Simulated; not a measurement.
Molecular dynamics, with input and output: CH8N2Sn (part 1 of 2)

The run: molecular dynamics of CH8N2Sn, SMILES N[CH2][SnH2][NH2]. Method and program: RKS BLYP/def2-SVP.

The geometry comes from this level: PBE0-D4/def2-TZVP. Figures and captions count atoms from 1; the log counts them from 0 in places.

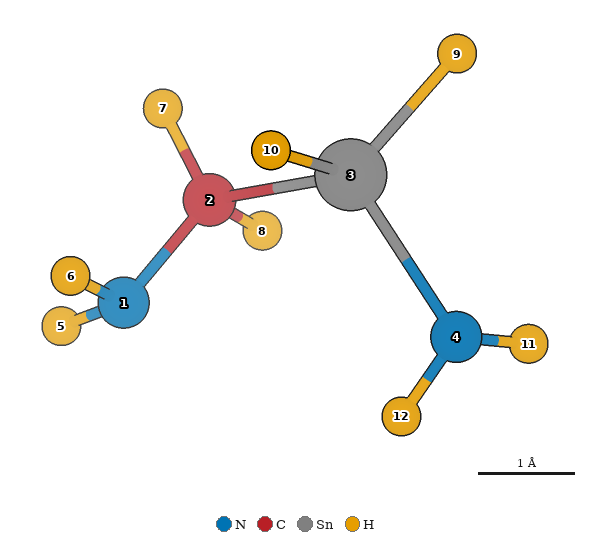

Fig. 1: The input geometry (ball-and-stick view, seen at a tilt; atoms are numbered from 1 in the order of the input). Sticks mark near contacts. Bond lengths as drawn: C–H 1.09 to 1.10 Å, C–N 1.46 Å, C–Sn 2.16 Å, H–N 1.01 Å, H–Sn 1.71 Å and N–Sn 2.03 Å.

**Input file**
```yaml
crystal:
  periodic: [false, false, false]
  atoms:
    - {symbol: N, position_ang: [-1.672373, 0.623588, 0.203524]}
    - {symbol: C, position_ang: [-0.432297, 1.072128, -0.416982]}
    - {symbol: Sn, position_ang: [1.171006, -0.142769, 0.373865]}
    - {symbol: N, position_ang: [0.894312, -2.101087, -0.096115]}
    - {symbol: H, position_ang: [-2.477343, 1.082122, -0.206741]}
    - {symbol: H, position_ang: [-1.683328, 0.839972, 1.192171]}
    - {symbol: H, position_ang: [-0.208431, 2.142075, -0.305329]}
    - {symbol: H, position_ang: [-0.472923, 0.858926, -1.488104]}
    - {symbol: H, position_ang: [2.712867, 0.292670, -0.227473]}
    - {symbol: H, position_ang: [1.115088, -0.042709, 2.083723]}
    - {symbol: H, position_ang: [1.215475, -2.323613, -1.029936]}
    - {symbol: H, position_ang: [-0.085152, -2.356603, -0.048701]}
basis:
  gaussian: {orbitals: def2-SVP}
hamiltonian: {xc: {name: BLYP}}
md: {timestep: 1 fs, n_steps: 30, ensemble: nvt_langevin, temperature: 1500, initial_velocities: maxwell_boltzmann, friction: 0.01, seed: 494}
```

Run on 4 threads of Arm Neoverse V2, 23 GiB of memory available, shared host.

Launched with:
```bash
dft run in.yaml --threads 4 --pin off --events-out ev --progress --plain --max-ram 10444MiB
```

**What the program printed**
```
Functional definition: BLYP
  name "BLYP"
  cite "Becke, Phys. Rev. A 38, 3098 (1988) doi:10.1103/PhysRevA.38.3098"
  cite "Lee, Yang & Parr, Phys. Rev. B 37, 785 (1988) doi:10.1103/PhysRevB.37.785"
  parameter beta = 0.0042
  parameter a = 0.04918
  parameter b = 0.132
  parameter c = 0.2533
  parameter d = 0.349
  exchange = b88_x(beta = beta)
  correlation = lyp_c(a = a, b = b, c = c, d = d)
1257 factors; their error is unknown
mean field evaluation 1: about -9952.4566 eV, gradient 9.2e1 eV
mean field evaluation 2: about -9853.8873 eV, gradient 1.9e2 eV
mean field evaluation 4: about -9969.8223 eV, gradient 2.2e1 eV
mean field evaluation 8: about -9971.0227 eV, gradient 1.9e-1 eV
mean field evaluation 16: about -9970.9743 eV, gradient 2.2e-3 eV
mean field -9970.97427077 eV, -366.4265458817 hartree, gradient 1.5e-5 eV, S^2 0.000000; 0 other end points of the search recorded, 0 dependent functions left out
the calculation of the forces begins
reference -9970.97464751 eV, -366.4265597267 hartree; 25, 25 occupied and 83, 83 virtual orbitals, 1257 factors
md step     0: t =     0.00 fs  T =  1375.0 K  F+E_penalty+E_count = -9970.97427077 eV  E_kin = 2.132790 eV  (29 SCF iters)
these checks for a lower state are left out or cut short: starts, cluster_reference, orbital_swaps, neighbouring_geometries, increment
1257 factors; their error is unknown
mean field -9970.94486572 eV, -366.4254652659 hartree, gradient 2.0e-5 eV, S^2 0.000000; 0 other end points of the search recorded, 0 dependent functions left out
the calculation of the forces begins
reference -9970.94524137 eV, -366.4254790710 hartree; 25, 25 occupied and 83, 83 virtual orbitals, 1257 factors
md step     1: t =     1.00 fs  T =  1339.5 K  F+E_penalty+E_count = -9970.94486572 eV  E_kin = 2.077701 eV  (29 SCF iters)
[... from here on the SCF iterations and repeated set-up lines of each step are left out, up to the last step ...]
md step     2: t =     2.00 fs  T =  1163.9 K  F+E_penalty+E_count = -9970.69166090 eV  E_kin = 1.805359 eV  (29 SCF iters)
md step     3: t =     3.00 fs  T =   952.5 K  F+E_penalty+E_count = -9970.46367694 eV  E_kin = 1.477410 eV  (30 SCF iters)
md step     4: t =     4.00 fs  T =   893.0 K  F+E_penalty+E_count = -9970.36553918 eV  E_kin = 1.385104 eV  (31 SCF iters)
md step     5: t =     5.00 fs  T =   955.4 K  F+E_penalty+E_count = -9970.41198406 eV  E_kin = 1.481906 eV  (30 SCF iters)
md step     6: t =     6.00 fs  T =   991.9 K  F+E_penalty+E_count = -9970.46105818 eV  E_kin = 1.538511 eV  (31 SCF iters)
md step     7: t =     7.00 fs  T =   916.6 K  F+E_penalty+E_count = -9970.27240462 eV  E_kin = 1.421796 eV  (31 SCF iters)
md step     8: t =     8.00 fs  T =   785.6 K  F+E_penalty+E_count = -9969.98185513 eV  E_kin = 1.218507 eV  (30 SCF iters)
md step     9: t =     9.00 fs  T =   795.9 K  F+E_penalty+E_count = -9969.98428003 eV  E_kin = 1.234513 eV  (31 SCF iters)
md step    10: t =    10.00 fs  T =   861.1 K  F+E_penalty+E_count = -9970.17243681 eV  E_kin = 1.335688 eV  (30 SCF iters)
md step    11: t =    11.00 fs  T =   900.2 K  F+E_penalty+E_count = -9970.22372680 eV  E_kin = 1.396306 eV  (31 SCF iters)
md step    12: t =    12.00 fs  T =   867.2 K  F+E_penalty+E_count = -9970.09877031 eV  E_kin = 1.345176 eV  (31 SCF iters)
md step    13: t =    13.00 fs  T =   762.6 K  F+E_penalty+E_count = -9969.90503886 eV  E_kin = 1.182825 eV  (29 SCF iters)
md step    14: t =    14.00 fs  T =   742.1 K  F+E_penalty+E_count = -9969.78109608 eV  E_kin = 1.151101 eV  (32 SCF iters)
md step    15: t =    15.00 fs  T =   788.8 K  F+E_penalty+E_count = -9969.78261316 eV  E_kin = 1.223488 eV  (32 SCF iters)
md step    16: t =    16.00 fs  T =   838.0 K  F+E_penalty+E_count = -9969.85613945 eV  E_kin = 1.299893 eV  (31 SCF iters)
md step    17: t =    17.00 fs  T =   922.9 K  F+E_penalty+E_count = -9969.86487526 eV  E_kin = 1.431481 eV  (32 SCF iters)
md step    18: t =    18.00 fs  T =  1004.8 K  F+E_penalty+E_count = -9969.89575184 eV  E_kin = 1.558584 eV  (31 SCF iters)
md step    19: t =    19.00 fs  T =  1221.3 K  F+E_penalty+E_count = -9970.13543569 eV  E_kin = 1.894426 eV  (30 SCF iters)
md step    20: t =    20.00 fs  T =  1332.8 K  F+E_penalty+E_count = -9970.23948124 eV  E_kin = 2.067318 eV  (32 SCF iters)
md step    21: t =    21.00 fs  T =  1226.6 K  F+E_penalty+E_count = -9970.01406088 eV  E_kin = 1.902538 eV  (32 SCF iters)
md step    22: t =    22.00 fs  T =  1059.1 K  F+E_penalty+E_count = -9969.77509720 eV  E_kin = 1.642863 eV  (32 SCF iters)
md step    23: t =    23.00 fs  T =  1119.4 K  F+E_penalty+E_count = -9969.70138531 eV  E_kin = 1.736388 eV  (31 SCF iters)
md step    24: t =    24.00 fs  T =  1060.1 K  F+E_penalty+E_count = -9969.67606804 eV  E_kin = 1.644352 eV  (31 SCF iters)
md step    25: t =    25.00 fs  T =  1023.5 K  F+E_penalty+E_count = -9969.59598259 eV  E_kin = 1.587606 eV  (32 SCF iters)
md step    26: t =    26.00 fs  T =   864.9 K  F+E_penalty+E_count = -9969.36505145 eV  E_kin = 1.341627 eV  (32 SCF iters)
md step    27: t =    27.00 fs  T =   630.7 K  F+E_penalty+E_count = -9968.99704572 eV  E_kin = 0.978321 eV  (32 SCF iters)
md step    28: t =    28.00 fs  T =   618.1 K  F+E_penalty+E_count = -9968.80534309 eV  E_kin = 0.958807 eV  (33 SCF iters)
md step    29: t =    29.00 fs  T =   815.7 K  F+E_penalty+E_count = -9969.15032303 eV  E_kin = 1.265271 eV  (33 SCF iters)
these checks for a lower state are left out or cut short: starts, cluster_reference, orbital_swaps, neighbouring_geometries, increment
1257 factors; their error is unknown
mean field -9969.58388188 eV, -366.3754500324 hartree, gradient 1.4e-5 eV, S^2 0.000000; 0 other end points of the search recorded, 0 dependent functions left out
the calculation of the forces begins
reference -9969.58426149 eV, -366.3754639827 hartree; 25, 25 occupied and 83, 83 virtual orbitals, 1257 factors
1257 factors; their error is unknown
mean field evaluation 256: about -9783.3766 eV, gradient 2.1e2 eV
mean field -9969.58388188 eV, -366.3754500324 hartree, gradient 2.5e-5 eV, S^2 0.000000; 1 other end points of the search recorded, 0 dependent functions left out
the calculation of the forces begins
reference -9969.58426149 eV, -366.3754639827 hartree; 25, 25 occupied and 83, 83 virtual orbitals, 1257 factors
md step    30: t =    30.00 fs  T =  1133.5 K  F+E_penalty+E_count = -9969.58388188 eV  E_kin = 1.758181 eV  (32 SCF iters)
```

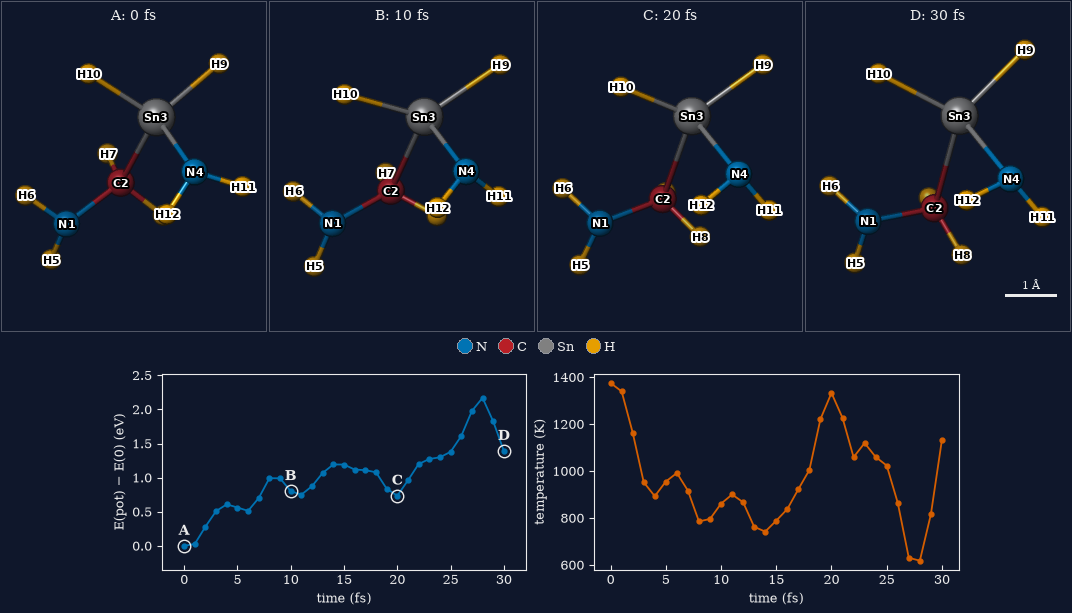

Fig. 2: Frames of the molecular dynamics (ball-and-stick, seen at a tilt) above the curves, on which the letters mark them. The trajectory kept here has 31 frames over 30 fs. The temperature starts at 1375 K, ranges from 618 to 1375 K and averages 979 K over the second half. The potential energy ends 1.390 eV above its first value. After an unweighted best fit of the last frame on the first, the root-mean-square displacement is 0.46 Å, and H9 has moved furthest (0.84 Å).

```
Total energy: -9969.58426149 eV, -366.3754639827 hartree
Atom 0 at    -1.459111     0.962218     0.294006 Å, force     0.061749    -0.121486     0.329334 eV/Å
Atom 1 at    -0.517095     1.105909    -0.828934 Å, force     1.254882     2.468751     2.189917 eV/Å
Atom 2 at     1.294669    -0.147630     0.415564 Å, force     0.176313    -0.482459    -1.383185 eV/Å
Atom 3 at     0.818775    -2.147967    -0.341825 Å, force     0.443307     0.630238     2.011261 eV/Å
Atom 4 at    -2.290733     1.328114    -0.139649 Å, force    -1.510081     0.128733     0.292846 eV/Å
Atom 5 at    -1.294245     1.552183     1.142408 Å, force     0.281799    -0.141881    -0.769152 eV/Å
Atom 6 at    -0.410168     2.254188    -1.136257 Å, force     0.517234    -1.820227     0.218012 eV/Å
Atom 7 at    -0.986978     0.572883    -1.639547 Å, force     0.318408    -0.809947    -0.964756 eV/Å
Atom 8 at     3.100225    -0.367839     0.119193 Å, force    -0.735144     0.593979     0.139313 eV/Å
Atom 9 at     1.109961     0.100591     2.284801 Å, force    -0.125609    -0.260429    -1.298092 eV/Å
Atom 10 at     0.533428    -2.318873    -1.303999 Å, force    -0.233280     0.520903    -0.534249 eV/Å
Atom 11 at    -0.011860    -2.263396     0.251344 Å, force    -0.449577    -0.706176    -0.231249 eV/Å
Dipole moment:    -0.471021     0.508520    -0.083676 e Å
```

**Trajectory as extended XYZ (Å, eV, eV/Å), 31 frames, from step=0 to step=30**
```
12
Properties=species:S:1:pos:R:3:forces:R:3 step=0 time_fs=0.0 energy=-9970.97427 temperature=1375.0
N    -1.6724    0.6236    0.2035    0.1270  -0.7131  -0.1900
C    -0.4323    1.0721   -0.4170   -0.2789   0.1357   0.1023
Sn    1.1710   -0.1428    0.3739    0.2696   0.3764   0.1524
N     0.8943   -2.1011   -0.0961    0.3708  -0.5890   0.4295
H    -2.4773    1.0821   -0.2067   -0.5850   0.3071  -0.2415
H    -1.6833    0.8400    1.1922   -0.0575   0.1999   0.6672
H    -0.2084    2.1421   -0.3053    0.1972   0.6232  -0.0005
H    -0.4729    0.8589   -1.4881    0.0265  -0.0701  -0.5608
H     2.7129    0.2927   -0.2275    0.3744   0.0777  -0.1134
H     1.1151   -0.0427    2.0837    0.0028   0.0177   0.3806
H     1.2155   -2.3236   -1.0299    0.2122  -0.1685  -0.6554
H    -0.0852   -2.3566   -0.0487   -0.6592  -0.1971   0.0297
12
Properties=species:S:1:pos:R:3:forces:R:3 step=1 time_fs=1.0 energy=-9970.94487 temperature=1339.5
N    -1.6693    0.6307    0.2091   -0.9752   0.2438   0.3234
C    -0.4446    1.0754   -0.4354    0.2503   0.8854  -0.1845
Sn    1.1718   -0.1442    0.3753    0.4402   0.6900   0.3444
N     0.8951   -2.0993   -0.0906    1.6550  -0.8032  -1.3933
H    -2.5081    1.0884   -0.2410    0.6619  -0.3759   0.6509
H    -1.6587    0.8851    1.2276   -0.2154  -0.0554  -0.8375
H    -0.2160    2.1861   -0.3494   -0.0202  -0.4742  -0.1767
H    -0.4559    0.8068   -1.5134   -0.1054   0.1457   0.0015
H     2.7583    0.2509   -0.2549   -0.0880  -0.0082   0.1261
H     1.0456   -0.0600    2.1118    0.0984   0.0271   0.0224
H     1.1756   -2.2774   -1.0936   -0.2045   0.1124   0.9339
H    -0.0587   -2.3814   -0.0347   -1.4971  -0.3877   0.1895
12
Properties=species:S:1:pos:R:3:forces:R:3 step=2 time_fs=2.0 energy=-9970.69166 temperature=1163.9
N    -1.6662    0.6392    0.2145   -1.6766   0.8867   0.5270
C    -0.4567    1.0799   -0.4532    0.7170   1.2566  -0.4654
Sn    1.1726   -0.1459    0.3766    0.5819   0.9459   0.4801
N     0.8963   -2.0971   -0.0856    1.9661  -0.9359  -2.6308
H    -2.5354    1.0940   -0.2700    1.4721  -0.7754   1.2708
H    -1.6414    0.9312    1.2544   -0.3229  -0.2804  -1.7881
H    -0.2204    2.2226   -0.3901   -0.1786  -1.2175  -0.2776
H    -0.4353    0.7554   -1.5357   -0.2672   0.3976   0.5103
H     2.8042    0.2078   -0.2863   -0.4993  -0.0542   0.3430
H     0.9793   -0.0830    2.1344    0.2018   0.0505  -0.2438
H     1.1348   -2.2307   -1.1456   -0.3688   0.1451   1.9964
H    -0.0455   -2.4080   -0.0169   -1.6254  -0.4189   0.2782
12
Properties=species:S:1:pos:R:3:forces:R:3 step=3 time_fs=3.0 energy=-9970.46368 temperature=952.5
N    -1.6629    0.6493    0.2190   -1.8789   1.1265   0.5138
C    -0.4674    1.0855   -0.4689    1.1196   1.4178  -0.7214
Sn    1.1738   -0.1480    0.3780    0.6570   1.1665   0.5978
N     0.8984   -2.0951   -0.0821    0.9164  -1.3365  -3.1336
H    -2.5465    1.0908   -0.2862    1.7225  -0.8716   1.5262
H    -1.6279    0.9725    1.2630   -0.3874  -0.4109  -2.1227
H    -0.2286    2.2539   -0.4330   -0.2720  -1.7177  -0.2970
H    -0.4141    0.7104   -1.5516   -0.4340   0.6201   0.8769
H     2.8467    0.1642   -0.3131   -0.8059  -0.0599   0.5100
H     0.9159   -0.1036    2.1516    0.3031   0.0724  -0.4392
H     1.0903   -2.1866   -1.1769   -0.3456   0.0400   2.4534
H    -0.0571   -2.4348    0.0042   -0.5948  -0.0467   0.2358
12
Properties=species:S:1:pos:R:3:forces:R:3 step=4 time_fs=4.0 energy=-9970.36554 temperature=893.0
N    -1.6611    0.6610    0.2224   -1.5328   1.0402   0.4989
C    -0.4757    1.0920   -0.4825    1.3735   1.3491  -0.9529
Sn    1.1751   -0.1499    0.3793    0.6845   1.3222   0.7131
N     0.9008   -2.0942   -0.0817   -0.4194  -1.7321  -3.0029
H    -2.5395    1.0761   -0.2830    1.4481  -0.7017   1.3971
H    -1.6124    1.0123    1.2520   -0.4538  -0.4628  -1.9854
H    -0.2397    2.2727   -0.4785   -0.3019  -1.9425  -0.2502
H    -0.3984    0.6725   -1.5593   -0.5581   0.7863   1.0662
H     2.8870    0.1224   -0.3335   -1.0407  -0.0447   0.6343
H     0.8558   -0.1191    2.1642    0.3994   0.0902  -0.5840
H     1.0422   -2.1413   -1.1832   -0.2055  -0.1429   2.3323
H    -0.0765   -2.4650    0.0272    0.6066   0.4388   0.1335
12
Properties=species:S:1:pos:R:3:forces:R:3 step=5 time_fs=5.0 energy=-9970.41198 temperature=955.4
N    -1.6620    0.6739    0.2258   -0.6114   0.6337   0.4106
C    -0.4815    1.1001   -0.4966    1.4183   0.9014  -0.9877
Sn    1.1767   -0.1517    0.3807    0.6682   1.3719   0.8223
N     0.9023   -2.0958   -0.0863   -1.2208  -1.8095  -2.2061
H    -2.5204    1.0550   -0.2632    0.6380  -0.3133   0.8779
H    -1.6007    1.0514    1.2230   -0.4729  -0.3780  -1.3724
H    -0.2532    2.2662   -0.5272   -0.2510  -1.7286  -0.1716
H    -0.3835    0.6378   -1.5544   -0.6546   0.8612   1.0080
H     2.9229    0.0848   -0.3464   -1.2074  -0.0186   0.7173
H     0.8007   -0.1344    2.1700    0.4848   0.1108  -0.6652
H     0.9994   -2.0938   -1.1637   -0.0434  -0.3710   1.5324
H    -0.0849   -2.4925    0.0496    1.2522   0.7401   0.0345
12
Properties=species:S:1:pos:R:3:forces:R:3 step=6 time_fs=6.0 energy=-9970.46106 temperature=991.9
N    -1.6634    0.6865    0.2289    0.8080  -0.2066   0.0158
C    -0.4848    1.1107   -0.5132    1.2025  -0.0457  -0.6485
Sn    1.1787   -0.1528    0.3821    0.5920   1.3559   0.9453
N     0.9023   -2.0988   -0.0930   -1.5718  -1.7027  -0.5918
H    -2.4966    1.0329   -0.2334   -0.7208   0.2352  -0.0225
H    -1.5981    1.0846    1.1773   -0.3666  -0.0041  -0.0990
H    -0.2733    2.2346   -0.5764   -0.0665  -0.8797  -0.1172
H    -0.3691    0.6108   -1.5356   -0.7115   0.7749   0.6285
H     2.9437    0.0481   -0.3516   -1.2700   0.0245   0.7533
H     0.7533   -0.1505    2.1697    0.5569   0.1379  -0.7014
H     0.9591   -2.0461   -1.1238    0.1038  -0.5401  -0.1296
H    -0.0816   -2.5112    0.0722    1.4441   0.8506  -0.0329
12
Properties=species:S:1:pos:R:3:forces:R:3 step=7 time_fs=7.0 energy=-9970.27240 temperature=916.6
N    -1.6637    0.7003    0.2303    2.3094  -1.3154  -0.6738
C    -0.4872    1.1220   -0.5316    0.8000  -1.3295   0.0501
Sn    1.1809   -0.1532    0.3838    0.4804   1.3035   1.0623
N     0.9019   -2.1020   -0.1003   -1.4709  -1.6136   1.7333
H    -2.4815    1.0145   -0.2008   -2.2322   0.7624  -1.0140
H    -1.5982    1.1097    1.1310   -0.1714   0.6386   1.5650
H    -0.2952    2.1964   -0.6212    0.2138   0.4839  -0.1599
H    -0.3592    0.5900   -1.5084   -0.7084   0.5285  -0.0085
H     2.9466    0.0088   -0.3528   -1.2408   0.0887   0.7572
H     0.7145   -0.1696    2.1650    0.6130   0.1752  -0.7036
H     0.9219   -2.0010   -1.0772    0.1614  -0.4963  -2.5759
H    -0.0658   -2.5203    0.0929    1.2456   0.7742  -0.0324
12
Properties=species:S:1:pos:R:3:forces:R:3 step=8 time_fs=8.0 energy=-9969.98185 temperature=785.6
N    -1.6624    0.7154    0.2290    2.8151  -1.9588  -1.4794
C    -0.4904    1.1313   -0.5515    0.3103  -2.6065   1.1231
Sn    1.1838   -0.1532    0.3854    0.3432   1.2291   1.1480
N     0.9011   -2.1048   -0.1070   -0.8729  -1.5148   3.3858
H    -2.4912    1.0044   -0.1728   -2.7571   0.8748  -1.4321
H    -1.5989    1.1307    1.1007    0.0239   1.1870   2.7854
H    -0.3131    2.1600   -0.6656    0.5222   2.1336  -0.3016
H    -0.3527    0.5750   -1.4759   -0.6441   0.0427  -0.9248
H     2.9367   -0.0328   -0.3472   -1.1384   0.1672   0.7294
H     0.6893   -0.1888    2.1571    0.6436   0.2150  -0.6735
H     0.8931   -1.9631   -1.0488    0.0674  -0.2995  -4.4072
H    -0.0396   -2.5241    0.1091    0.6867   0.5303   0.0468
12
Properties=species:S:1:pos:R:3:forces:R:3 step=9 time_fs=9.0 energy=-9969.98428 temperature=795.9
N    -1.6595    0.7298    0.2257    1.8466  -1.5295  -1.6159
C    -0.4937    1.1378   -0.5719   -0.1134  -3.2718   2.2006
Sn    1.1875   -0.1528    0.3870    0.1600   1.1412   1.1681
N     0.8993   -2.1074   -0.1106    0.0183  -0.9598   2.1163
H    -2.5296    1.0023   -0.1515   -1.6961   0.5001  -1.0759
H    -1.6002    1.1601    1.0952    0.1108   1.1171   2.5551
H    -0.3251    2.1382   -0.7120    0.7270   3.3027  -0.4751
H    -0.3503    0.5619   -1.4508   -0.5494  -0.5248  -1.7902
H     2.9178   -0.0708   -0.3345   -0.9701   0.2435   0.6702
H     0.6780   -0.2047    2.1474    0.6482   0.2495  -0.6169
H     0.8650   -1.9351   -1.0647   -0.0474  -0.4436  -3.3359
H    -0.0087   -2.5293    0.1236   -0.1344   0.1753   0.1996
12
Properties=species:S:1:pos:R:3:forces:R:3 step=10 time_fs=10.0 energy=-9970.17244 temperature=861.1
N    -1.6545    0.7425    0.2220    0.2863  -0.4522  -0.7439
C    -0.4965    1.1414   -0.5904   -0.1691  -2.5798   2.5041
Sn    1.1918   -0.1525    0.3889   -0.0752   1.0494   1.0960
N     0.8970   -2.1096   -0.1124    0.8037  -0.0926  -0.6465
H    -2.5836    1.0035   -0.1335    0.0467   0.0402  -0.4953
H    -1.5971    1.1993    1.1124    0.0794   0.4549   1.1047
H    -0.3324    2.1492   -0.7573    0.6469   2.7803  -0.4881
H    -0.3506    0.5397   -1.4423   -0.5155  -0.7124  -2.0461
H     2.8905   -0.1064   -0.3160   -0.7199   0.3174   0.5762
H     0.6770   -0.2175    2.1309    0.6220   0.2764  -0.4895
H     0.8346   -1.9125   -1.1145   -0.0276  -0.8789  -0.7404
H     0.0171   -2.5326    0.1353   -0.9777  -0.2028   0.3687
```

The run behind this (12 atoms in its input) took 34 s of wall time on 4 threads of Arm Neoverse V2. The machine was shared, so the time is rough. The program was a development build.
